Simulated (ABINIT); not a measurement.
# The band structure of CdF₂

CdF₂, cubic, space group Fm3̄m (No. 225); a = 5.388 Å. These bands were calculated in ABINIT with the PBE functional (a plane-wave cutoff of 1279 eV). Dots are the computed points. Zero is the top of the valence band.

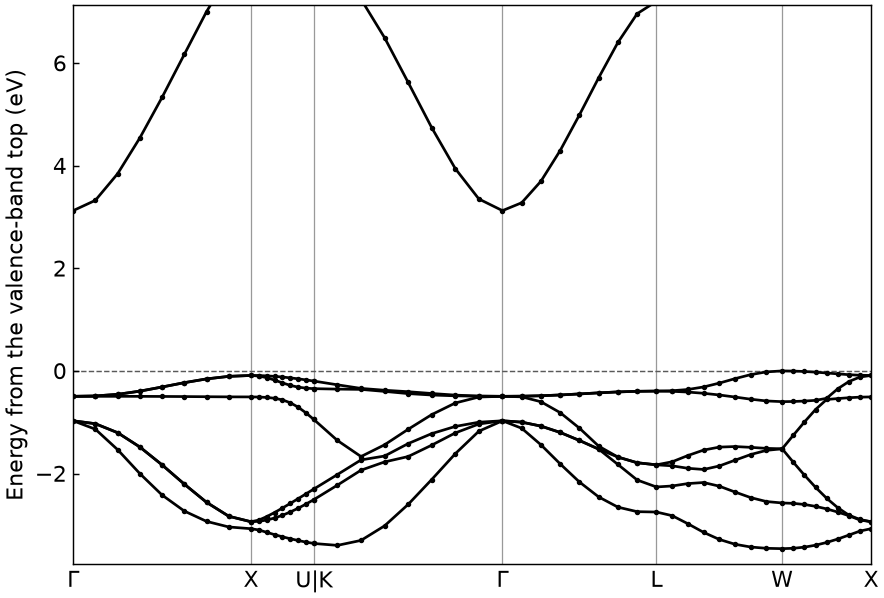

Along this path the valence-band top lies at W and the conduction-band bottom at Γ. The gap between them is 3.12 eV and indirect; the smallest vertical gap is 3.62 eV, at Γ. The top valence bands (6 of them) reach down to −3.5 eV. Gaps from PBE tend to fall short of measured ones, often by a third or more. The run leaves out spin–orbit coupling, which splits some of these bands by up to a few tenths of an eV.

Wall times in the study that this comes from, which may hold more runs than are used here (ABINIT, PBE, CdF2, 3 atoms, cutoff 47 Ha), all on 8 MPI ranks of Arm Neoverse V2, shared host:

| run | k-mesh | wall time |
| --- | --- | --- |
| SCF | 6×6×6 | 7.8 s |
| bands | – | 11 s |

Each time is that of one step. Some steps read the files of earlier runs, which need not all be listed here.
